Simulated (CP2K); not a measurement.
**HNC (hydrogen isocyanide) at HCTH407-D3(BJ)/SZV-GTH (core potential, electric field (0, -0.01, 0) a.u., ngrids 4)**

What is the energy difference between two shapes of HNC (hydrogen isocyanide) at HCTH407-D3(BJ)/SZV-GTH (core potential, electric field (0, -0.01, 0) a.u., ngrids 4)? 

The results are computed with CP2K 2026.2.

3 further runs of the same task are left out: 3 set aside as unsound or not needed. Runs told in other sessions of the task aren't counted.

**What is known from experiment.**

For gaseous hydrogen isocyanide in its ground vibrational state, the rotational constant B of HN¹³C is 43545.6000 ± 0.0047 MHz (one standard deviation), from a fit that combines the J = 1–0 frequency observed in the dark cloud LDN 1512 with laboratory data [1]. Hyperfine structure in the same astronomical transition gives ¹⁴N quadrupole couplings eQq of 272.5 ± 5.1 kHz for HN¹³C, with the other hyperfine parameters held fixed, and 288.2 ± 7.1 kHz for DNC [1]. An earlier laboratory value for HNC, quoted in the same paper, is 264.5 ± 4.6 kHz, which agrees with that for HN¹³C within the uncertainties [1]. Deuteration alters the zero-point averaging, which may explain part of the higher DNC value. The deuterium coupling in DNC is 265.9 ± 8.3 kHz [1].

A weak emission band near 3650 cm⁻¹, recovered by spectral reconstruction after photolysis of methyl cyanoformate at 193 nm, is tentatively assigned to the N–H stretch [2]. Anharmonicity places this fundamental roughly 170 cm⁻¹ below the harmonic wavenumber. The N–C stretch lies at 2027.6 cm⁻¹ in solid argon at 5 K, with a matrix-site variant at 2023.5 cm⁻¹ that weakens on annealing [4]. Circumstellar HNC around V4334 Sgr absorbs at 21.61 µm [3], a position that matches the bending fundamental, near 460 cm⁻¹.

Sources

[1] "Hyperfine structure in the J = 1-0 transitions of DCO+, DNC, and HN13C: astronomical observations and quantum-chemical calculations" (2009, arXiv:0909.0390)
[2] "Predissociation of methyl cyanoformate: The HCN and HNC channels" (2016, arXiv:1606.06230)
[3] "The infrared view of dust and molecules around V4334 Sgr (Sakurai's Object): a 20-year retrospective" (2020, arXiv:2002.00907)
[4] "Cyanides, Isocyanides, and Hydrides of Zn, Cd and Hg from Metal Atom and HCN Reactions: Matrix Infrared Spectra and Electronic Structure Calculations" (2021, doi:10.1002/cphc.202100011)

This is context; the session makes no direct comparison.

### Step 1. The system as given

HNC has 3 atoms, charge 0, and is taken as a singlet. As SMILES, `[C-]#[NH+]`. The shape is that of a PBE0-D4/def2-TZVP optimisation.

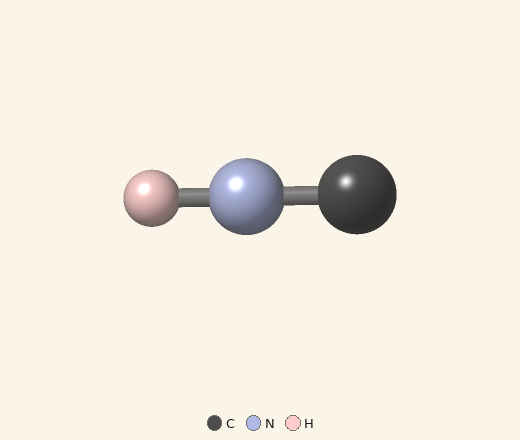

The structure, seen from a chosen angle (carbon dark grey, nitrogen light blue, hydrogen pink).

### Step 2. Energy and forces at HCTH407-D3(BJ)/SZV-GTH (core potential, electric field (0, -0.01, 0) a.u., ngrids 4)

calc.inp

```
&FORCE_EVAL
   METHOD QS
   &DFT
      BASIS_SET_FILE_NAME GTH_BASIS_SETS
      POTENTIAL_FILE_NAME POTENTIAL_UZH
      CHARGE 0
      MULTIPLICITY 1
      &QS
         METHOD GAPW_XC
         EPS_DEFAULT 1.0E-10
      &END QS
      &MGRID
         CUTOFF 250
         REL_CUTOFF 60
         NGRIDS 4
      &END MGRID
      &POISSON
         PERIODIC NONE
         POISSON_SOLVER MULTIPOLE
      &END POISSON
      &SCF
         SCF_GUESS ATOMIC
         EPS_SCF 1.0E-06
         MAX_SCF 40
         &OT ON
            MINIMIZER CG
            PRECONDITIONER FULL_SINGLE_INVERSE
         &END OT
         &OUTER_SCF
            EPS_SCF 1.0E-06
            MAX_SCF 10
         &END OUTER_SCF
      &END SCF
      &XC
         &XC_FUNCTIONAL
            &GGA_XC_HCTH_407
            &END GGA_XC_HCTH_407
         &END XC_FUNCTIONAL
         &VDW_POTENTIAL
            POTENTIAL_TYPE PAIR_POTENTIAL
            &PAIR_POTENTIAL
               TYPE DFTD3(BJ)
               PARAMETER_FILE_NAME dftd3.dat
               REFERENCE_FUNCTIONAL HCTH407
               R_CUTOFF 15
            &END PAIR_POTENTIAL
         &END VDW_POTENTIAL
      &END XC
      &EXTERNAL_POTENTIAL
         FUNCTION A*(Y-B)
         PARAMETERS A B
         VALUES 0.01 4.35
         UNITS hartree*bohr^-1 angstrom
      &END EXTERNAL_POTENTIAL
      &PRINT
         &MOMENTS
            PERIODIC F
            REFERENCE COM
            MAX_MOMENT 1
         &END MOMENTS
         &MO_CUBES
            NLUMO 5
            NHOMO -1
            WRITE_CUBE F
         &END MO_CUBES
         &HIRSHFELD OFF
         &END HIRSHFELD
      &END PRINT
   &END DFT
   &SUBSYS
      &CELL
         ABC [angstrom] 8.2 8.7 7.5
         PERIODIC NONE
      &END CELL
      &COORD
         C     -0.623470     0.883520    -0.241540
         N      0.031410    -0.044070     0.012200
         H      0.592060    -0.839450     0.229340
      &END COORD
      &TOPOLOGY
         &CENTER_COORDINATES
         &END CENTER_COORDINATES
      &END TOPOLOGY
      &KIND C
         BASIS_SET SZV-GTH-q4
         POTENTIAL GTH-SCAN-q4
      &END KIND
      &KIND N
         BASIS_SET SZV-GTH-q5
         POTENTIAL GTH-SCAN-q5
      &END KIND
      &KIND H
         BASIS_SET SZV-GTH-q1
         POTENTIAL GTH-SCAN-q1
      &END KIND
   &END SUBSYS
   &PRINT
      &FORCES ON
      &END FORCES
   &END PRINT
&END FORCE_EVAL
&GLOBAL
   PROJECT calc
   RUN_TYPE ENERGY_FORCE
   PRINT_LEVEL MEDIUM
&END GLOBAL
```

The run is started by

```bash
$ OMP_NUM_THREADS=1 cp2k.psmp -i calc.inp > calc.out 2>&1
```

Log:

```text
CP2K| version string:                                       CP2K version 2026.2
 CP2K| Input file name                                                  calc.inp

 GLOBAL| Basis set file name                                      GTH_BASIS_SETS
 GLOBAL| Potential file name                                       POTENTIAL_UZH
 GLOBAL| Coordinate file name                                      __STD_INPUT__
 GLOBAL| Method name                                                        CP2K
 GLOBAL| Project name                                                       calc
 GLOBAL| Run type                                                   ENERGY_FORCE
 GLOBAL| FFT library                                                       FFTW3
 GLOBAL| Diagonalization library                                       ScaLAPACK
 GLOBAL| Global print level                                               MEDIUM
 GLOBAL| Total number of message passing processes                             1
 GLOBAL| Number of threads for this process                                    1
 GLOBAL| CPU model name                                                  UNKNOWN

 CELL| Volume [angstrom^3]:                                           535.050000
 CELL| Vector a [angstrom]:       8.200     0.000     0.000   |a| =     8.200000
 CELL| Vector b [angstrom]:       0.000     8.700     0.000   |b| =     8.700000
 CELL| Vector c [angstrom]:       0.000     0.000     7.500   |c| =     7.500000
 CELL| Angle (b,c), alpha [degree]:                                    90.000000
 CELL| Angle (a,c), beta  [degree]:                                    90.000000
 CELL| Angle (a,b), gamma [degree]:                                    90.000000
 CELL| Numerically orthorhombic:                                             YES
 CELL| Periodicity                                                          NONE

 GENERATE|  Preliminary Number of Bonds generated:                             0
 GENERATE|  Achieved consistency in connectivity generation.

 PW_GRID| Information for grid number                                          1
 PW_GRID| Cutoff [a.u.]                                                     42.1
 PW_GRID| spherical cutoff:                                                   NO
 PW_GRID|   Bounds   1              0      49                Points:          50
 PW_GRID|   Bounds   2              0      49                Points:          50
 PW_GRID|   Bounds   3              0      49                Points:          50
 PW_GRID| Volume element (a.u.^3)  0.2889E-01     Volume (a.u.^3)      3610.6964
 PW_GRID| Grid span                                                    HALFSPACE

 DFT| Spin restricted Kohn-Sham (RKS) calculation                            RKS
 DFT| Multiplicity                                                             1
 DFT| Number of spin states                                                    1
 DFT| Charge                                                                   0
 DFT| Self-interaction correction (SIC)                                       NO
 DFT| Cutoffs: density                                              1.000000E-10
 DFT|          gradient                                             1.000000E-10
 DFT|          tau                                                  1.000000E-10
 DFT|          cutoff_smoothing_range                               0.000000E+00
 DFT| XC density smoothing                                                  NONE
 DFT| XC derivatives                                                          PW

 FUNCTIONAL| GGA_XC_HCTH_407:
 FUNCTIONAL| {scale=1.000, spin-unpolarized}

 vdW POTENTIAL|                                                   Pair Potential
 vdW POTENTIAL|          DFT-D3 (Version 3.1)
 vdW POTENTIAL|          Potential Form: S. Grimme et al, JCP 132: 154104 (2010)
 vdW POTENTIAL|          BJ Damping: S. Grimme et al, JCC 32: 1456 (2011)
 vdW POTENTIAL|          Cutoff Radius [Bohr]:                             28.35
 vdW POTENTIAL|          s6 Scaling Factor:                               1.0000
 vdW POTENTIAL|          a1 Damping Factor:                               0.0000
 vdW POTENTIAL|          s8 Scaling Factor:                               0.6490
 vdW POTENTIAL|          a2 Damping Factor:                               4.8162
 vdW POTENTIAL|          Cutoff for CN calculation:                   0.1000E-05

 QS| Method:                                                             GAPW_XC
 QS| Density plane wave grid type                        NON-SPHERICAL FULLSPACE
 QS| Number of grid levels:                                                    4
 QS| Density cutoff [a.u.]:                                                125.0
 QS| Multi grid cutoff [a.u.]: 1) grid level                               125.0
 QS|                           2) grid level                                41.7
 QS|                           3) grid level                                13.9
 QS|                           4) grid level                                 4.6
 QS| Grid level progression factor:                                          3.0
 QS| Relative density cutoff [a.u.]:                                        30.0
 QS| Interaction thresholds: eps_pgf_orb:                                1.0E-05
 QS|                         eps_filter_matrix:                          0.0E+00
 QS|                         eps_core_charge:                            1.0E-12
 QS|                         eps_rho_gspace:                             1.0E-10
 QS|                         eps_rho_rspace:                             1.0E-10
 QS|                         eps_gvg_rspace:                             1.0E-05
[... 198 lines left out ...]
  Step     Update method      Time    Convergence         Total energy    Change
[... 1 line left out ...]
  Decoupling Energy:                                               0.0002453899
[... 1 line left out ...]
  Decoupling Energy:                                               0.0000124908
[... 1 line left out ...]
  Decoupling Energy:                                               0.0000026153
[... 1 line left out ...]
  Decoupling Energy:                                               0.0006217258
[... 1 line left out ...]
  Decoupling Energy:                                               0.0005352767
[... 1 line left out ...]
  Decoupling Energy:                                               0.0004105439
[... 1 line left out ...]
  Decoupling Energy:                                               0.0004120149
[... 1 line left out ...]
  Decoupling Energy:                                               0.0003984108
[... 1 line left out ...]
  Decoupling Energy:                                               0.0003879490
[... 1 line left out ...]
  Decoupling Energy:                                               0.0004332273
[... 1 line left out ...]
  Decoupling Energy:                                               0.0004219391
[... 1 line left out ...]
  Decoupling Energy:                                               0.0004897654
[... 1 line left out ...]
  Decoupling Energy:                                               0.0004705122
[... 1 line left out ...]
  Decoupling Energy:                                               0.0004703531
[... 1 line left out ...]
  Decoupling Energy:                                               0.0004702340
[... 1 line left out ...]
  Decoupling Energy:                                               0.0004692397
[... 1 line left out ...]
  Decoupling Energy:                                               0.0004696356
[... 1 line left out ...]
  Decoupling Energy:                                               0.0004715479
[... 1 line left out ...]
  Decoupling Energy:                                               0.0004720212
[... 1 line left out ...]
  Decoupling Energy:                                               0.0004689646
[... 1 line left out ...]
  Decoupling Energy:                                               0.0004691984
[... 1 line left out ...]
  Decoupling Energy:                                               0.0004696679
[... 1 line left out ...]
  Decoupling Energy:                                               0.0004697487
[... 1 line left out ...]
  Decoupling Energy:                                               0.0004702778
[... 1 line left out ...]
  Decoupling Energy:                                               0.0004700233
[... 1 line left out ...]
  Decoupling Energy:                                               0.0004700268
[... 1 line left out ...]
  Decoupling Energy:                                               0.0004700317
[... 1 line left out ...]
  Decoupling Energy:                                               0.0004700926
[... 1 line left out ...]
  Decoupling Energy:                                               0.0004700793
    15 OT CG       0.79E-01    0.3     0.00001343       -16.0528083621 -9.64E-10
  Decoupling Energy:                                               0.0004701113
     - OT LS       0.82E-01    0.2                      -16.0528083624
  Decoupling Energy:                                               0.0004701122
    16 OT CG       0.82E-01    0.3     0.00000832       -16.0528083624 -3.32E-10
  Decoupling Energy:                                               0.0004700819
     - OT LS       0.53E-01    0.2                      -16.0528083625
  Decoupling Energy:                                               0.0004700926
    17 OT CG       0.53E-01    0.3     0.00000289       -16.0528083625 -8.26E-11
  Decoupling Energy:                                               0.0004700909
     - OT LS       0.10E+00    0.2                      -16.0528083625
  Decoupling Energy:                                               0.0004700892
    18 OT CG       0.10E+00    0.3     0.00000171       -16.0528083625 -1.92E-11
  Decoupling Energy:                                               0.0004700962
     - OT LS       0.57E-01    0.2                      -16.0528083625
  Decoupling Energy:                                               0.0004700931
    19 OT CG       0.57E-01    0.3     0.00000072       -16.0528083625 -3.74E-12

  *** SCF run converged in    19 steps ***

  Electronic density on regular grids:         -9.9999999999        0.0000000001
  Core density on regular grids:               10.0000000005        0.0000000005
  Total charge density on r-space grids:        0.0000000005
  Total charge density g-space grids:           0.0000000005

  Overlap energy of the core charge distribution:               0.00000537398797
  Self energy of the core charge distribution:                -39.64370979671752
  Core Hamiltonian energy:                                     10.86343187154755
  Hartree energy:                                              17.14383316173213
  Exchange-correlation energy:                                 -4.31795905077431
  Dispersion energy:                                           -0.00584034505247

  GAPW_XC| Exc from hard and soft atomic rho1:                 -0.08189526992303

  Total energy:                                               -16.05280836251072

  outer SCF iter =    1 RMS gradient =   0.72E-06 energy =        -16.0528083625
  outer SCF loop converged in   1 iterations or   37 steps

 !-----------------------------------------------------------------------------!
                     Mulliken Population Analysis

 #  Atom  Element  Kind  Atomic population                           Net charge
       1     C        1          3.873454                              0.126546
       2     N        2          5.612006                             -0.612006
       3     H        3          0.514540                              0.485460
 # Total charge                             10.000000                 -0.000000

 !-----------------------------------------------------------------------------!

 ELECTRIC/MAGNETIC MOMENTS
  Reference Point [Bohr]              7.32643214      8.81835663      6.92325815
  Charges
    Electronic=    -10.00000000    Core=    10.00000000    Total=    -0.00000000
  Dipoles are based on the traditional operator.
  Dipole moment [Debye]
    X=  0.1822643E+01 Y= -0.2713704E+01 Z=  0.7071482E+00  Total=      3.3445887

  Eigenvalues of the occupied subspace spin            1
 ---------------------------------------------
      -1.01411037     -0.71990990     -0.46280599     -0.46275902
      -0.36188056
 Fermi Energy [eV] :   -9.847271

  Using OT eigensolver for additional unoccupied orbitals spin            1
  Lowest Eigenvalues of the unoccupied subspace spin            1
 -----------------------------------------------------
 OT| Eigensolver reached convergence in 1 iterations
      -0.13550255     -0.13527323      0.09987135      0.67741309

 HOMO - LUMO gap [eV] :    6.160059
  Decoupling Energy:                                               0.0004700918

 ENERGY| Total FORCE_EVAL ( QS ) energy [hartree]            -16.052808362511534

 FORCES| Atomic forces [hartree/bohr]
 FORCES|   Atom     x               y               z               |f|
 FORCES|      1 -1.81652573E-01  2.58813571E-01 -7.03647915E-02   3.23934138E-01
 FORCES|      2  1.17255894E-01 -1.62033177E-01  4.62072413E-02   2.05277384E-01
 FORCES|      3  6.46510972E-02 -9.70522914E-02  2.53215767E-02   1.19331864E-01
 FORCES| Sum     2.54417961E-04 -2.71897041E-04  1.16402643E-03
 FORCES| Total atomic force                                       1.22213503E-03

 MEMORY| Estimated peak process memory [MiB]                                 359

 -------------------------------------------------------------------------------
 ----                             MULTIGRID INFO                            ----
 -------------------------------------------------------------------------------
 count for grid        1:           1332          cutoff [a.u.]          125.00
 count for grid        2:            356          cutoff [a.u.]           41.67
 count for grid        3:            132          cutoff [a.u.]           13.89
 count for grid        4:              8          cutoff [a.u.]            4.63
 total gridlevel count  :           1828

 -------------------------------------------------------------------------------
 -                                                                             -
 -                                T I M I N G                                  -
 -                                                                             -
 -------------------------------------------------------------------------------
 SUBROUTINE                       CALLS  ASD         SELF TIME        TOTAL TIME
                                MAXIMUM       AVERAGE  MAXIMUM  AVERAGE  MAXIMUM
 CP2K                                 1  1.0    0.031    0.031    9.176    9.176
 qs_forces                            1  2.0    0.000    0.000    8.960    8.960
 qs_energies                          1  3.0    0.000    0.000    8.715    8.715
 scf_env_do_scf                       1  4.0    0.000    0.000    8.592    8.592
 scf_env_do_scf_inner_loop           37  5.0    0.002    0.002    8.329    8.329
 rebuild_ks_matrix                   38  6.9    0.000    0.000    6.620    6.620
 qs_ks_build_kohn_sham_matrix        38  7.9    0.004    0.004    6.620    6.620
 qs_ks_update_qs_env                 38  6.0    0.000    0.000    6.377    6.377
 qs_vxc_create                       38  8.9    0.001    0.001    5.002    5.002
 fft_wrap_pw1pw2                    755 10.6    0.008    0.008    4.531    4.531
 fft_wrap_pw1pw2_130                407 12.1    0.035    0.035    4.319    4.319
 xc_rho_set_and_dset_create          38 10.9    0.049    0.049    3.844    3.844
 xc_vxc_pw_create                    20  9.8    0.047    0.047    3.442    3.442
 fft3d_s                            756 12.6    2.937    2.937    2.944    2.944
 xc_functional_eval                 266 11.1    0.001    0.001    2.720    2.720
 -------------------------------------------------------------------------------

 -------------------------------------------------------------------------------
```

It took 9.6 s on 1 thread of Arm Neoverse V2, shared host; peak memory 0.35 GiB.

[end of part 1 of 2]
